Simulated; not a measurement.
# Ga2AsP: from a guess to a relaxed structure, part 2 of 2

Aim: relax a trial structure of Ga2AsP and see where it ends.

DFT PBE, scalar-relativistic, plane waves, PAW. Earlier steps stand in the parts before.

## Step 4: Final relaxation

The end of the coarse run is made exact in the group found at a tolerance of 0.06 Å and reduced to its primitive cell.

input.yaml

```yaml
crystal:
  lattice:
    - [3.9952189009, 0.0, 0.0]
    - [0.0, 3.9952189009, 0.0]
    - [0.0, 0.0, 5.5741452197]
  atoms:
    - { symbol: Ga, position: [0.5, 0.0, 0.7590333588] }
    - { symbol: Ga, position: [0.0, 0.5, 0.2409666412] }
    - { symbol: P, position: [0.0, 0.0, 0.0] }
    - { symbol: As, position: [0.5, 0.5, 0.5] }
basis:
  ecutwfc: 420
kpoints:
  mp_grid: { grid: [8, 8, 6] }
hamiltonian:
  xc: pbe
scf:
  occupations: { method: gaussian, width: 0.02 }
output:
  forces: true
  stress: true
  eigenvalues: true
  write_density: true
  write_potential: true
  elf: true
  volumetric_format: npy
relax:
  adjacent_minimum: "off"
  f_tol: 0.01
  max_steps: 80
  cell: { stress_tol: 0.05 }
```

Launch:

```sh
$ dft run input.yaml --threads 1 --pin off --max-ram 2560MiB --backend cpu --events-out ev --progress --plain --runs-dir out
```

The program printed, shortened:

```text
Warning: RAYON_NUM_THREADS=1 ignored (pool sized by the plan → 1); use --threads N
[...]
Pseudopotentials: kind: paw
Pseudopotential: Ga, paw, valence charge 13, recommended cutoff 420 eV (normal), Ga.paw
Pseudopotential: P, paw, valence charge 5, recommended cutoff 420 eV (normal), P.paw
Pseudopotential: As, paw, valence charge 15, recommended cutoff 420 eV (normal), As.paw
Functional definition: PBE
[...]
Crystal: 4 atoms, lattice volume = 88.973 Å³
Basis set: ecut = 420 eV, 1739 PW (Γ), exchange–correlation on 54×54×80 points (8 copies of the dense FFT grid, shifted against one another)
Bands: 28, of which v1, the nominal top of the filled ones, is band 23 counted from 1 (22 counted from 0)
Symmetry: 8 space group operations
Space group: P-4m2 (ITA 115), of the structure as read, at distance tolerance 4.5e-5 Å
k-points: 60 of 384 (time reversal used)
[...]
       -0.007512      -0.000000      -0.000000
       -0.000000      -0.007512      -0.000000
       -0.000000      -0.000000      -0.004548
  P = ⅓ Tr σ = -0.0065 GPa (-0.065 kbar)
--- Band table (eV; the first three rows and the last of 60) ---
[... band rows left out ...]
[...]
--- Relaxed structure (3 steps of the walk, 3 accepted, 1 SCFs on fresh bases) ---
  F+E_penalty+E_count = -13179.38147502 eV   max|allowed force component| = 8.761e-5 eV/Å   (the final SCF, on the basis selected at the relaxed cell)
  cell:  # Å, volume = 88.9301 Å³
    - [3.975986597810512, -1.3788528026123635e-33, -2.6224607450050834e-18]
    - [-1.3788528026123635e-33, 3.975986597810512, 4.136558407837091e-33]
    - [-3.6588676085628324e-18, 5.7713426590619986e-33, 5.62547086196894]
  atoms:
    - { symbol: Ga, position: [0.5, 1.4461760360264986e-34, 0.7590506936347523] }
    - { symbol: Ga, position: [6.712860834052543e-22, 0.5, 0.24094930636524775] }
    - { symbol: P, position: [1.3557900337748429e-33, -2.410293393377498e-34, 1.511611767292213e-35] }
    - { symbol: As, position: [0.5, 0.5, 0.5000000000000001] }
```

It took 71 s on 1 thread of AMD EPYC 7R43 (Zen 3), shared host; peak memory 0.47 GiB.

Step by step:

| step | energy from step 1 (eV/cell) | largest force component (eV/Å) | pressure (GPa) | volume (Å³) |
| --- | --- | --- | --- | --- |
| 1 | 0.0000 | 0.0042 | -0.04 | 88.97 |
| 2 | -0.0023 | 0.0041 | -0.02 | 88.95 |
| 3 | -0.0024 | 0.0001 | -0.01 | 88.93 |
| 4 | -0.0024 | 0.0001 | -0.01 | 88.93 |

Step 1 is the start. Step 4 repeats the geometry before it on a plane-wave basis chosen anew for that cell, so its energy need not be comparable with the rows above.

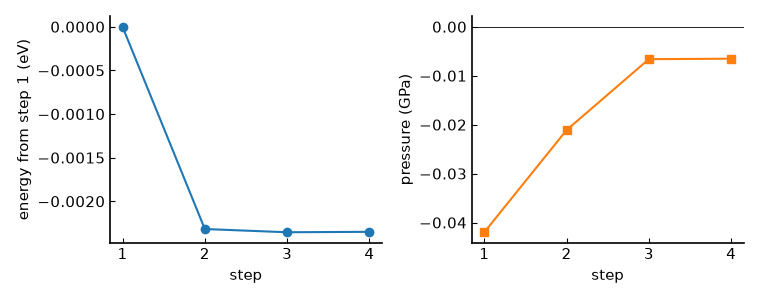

Energy and pressure along the relaxation.

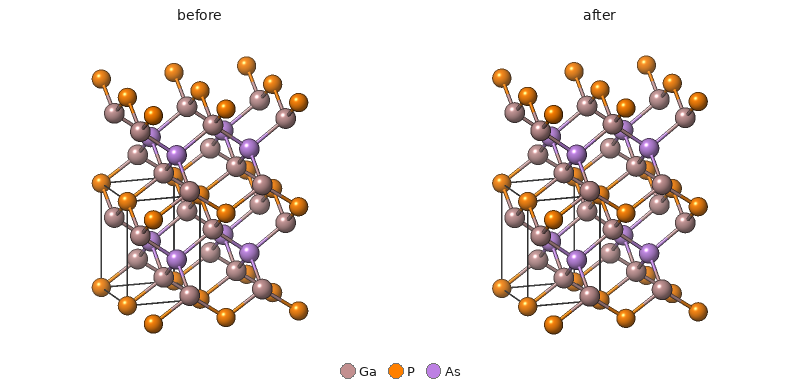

Before and after, at one scale. The change is too small to see at this scale.

|  | before | after | change |
| --- | --- | --- | --- |
| a (Å) | 3.995 | 3.976 | -0.5 % |
| b (Å) | 3.995 | 3.976 | -0.5 % |
| c (Å) | 5.574 | 5.625 | +0.9 % |
| volume (Å³/atom) | 22.24 | 22.23 | 0.0 % |
| shortest distance (Å) | 2.407 | 2.406 | 0.0 % |
| space group (0.01 Å) | P-4m2 | P-4m2 | same |

The run keeps the 8 symmetry operations of the start, so it could not have lowered the symmetry.

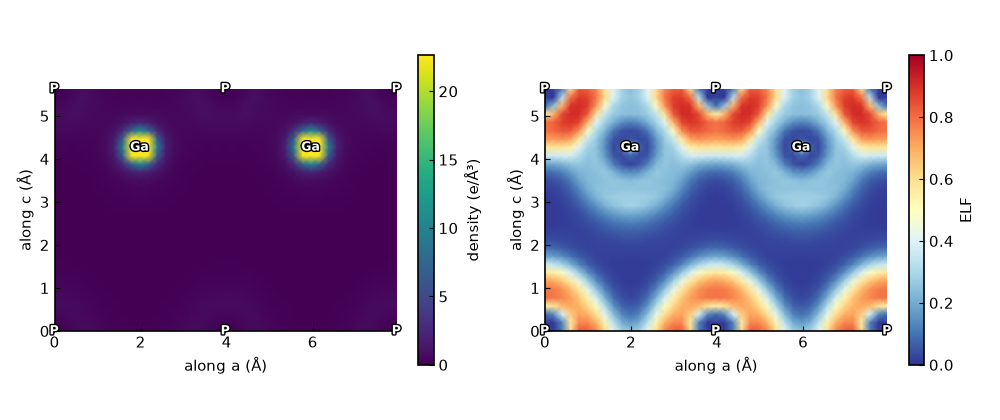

Density (left) and ELF (right) in a lattice plane of the grid's cell (edges 3.98 and 5.63 Å, at 0.000 of the third edge), which holds Ga and P. Only atoms in the plane are labelled; the density scale stops at 22.64 e/Å³. Both are smooth fields of the valence electrons: close to the nuclei they are not physical.

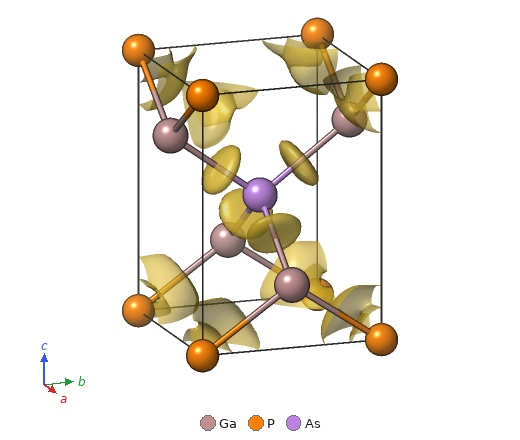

Surface of ELF = 0.72, drawn in one cell.

Outside the cores ELF peaks at 0.91 on the P–Ga line, 0.8 Å from P; 0.78 on the As–Ga line, 1.1 Å from As.

## Step 5: What came out

This closing draws on all 2 parts. Changes of volume or cell count from the first structure of part 1.

| quantity | value |
| --- | --- |
| symmetry at the end (tolerance 0.02 Å) | space group P-4m2 (No. 115) |
| conventional cell | a = 3.976 Å, b = 3.976 Å, c = 5.625 Å, α = 90.00°, β = 90.00°, γ = 90.00° |
| volume | 22.23 Å³/atom |
| energy over the elements, black P | -0.38 eV/atom |
| gap on the mesh | 0.81 eV |

**Reading.** The space group P-4m2 (No. 115) is kept, and the volume per atom grows by 9.8 % from the first guess. A negative formation energy is needed for stability but isn't enough; other structures and compounds were not set against it here. No finished test with a distortion of lower symmetry is shown, so the end may be a saddle point.
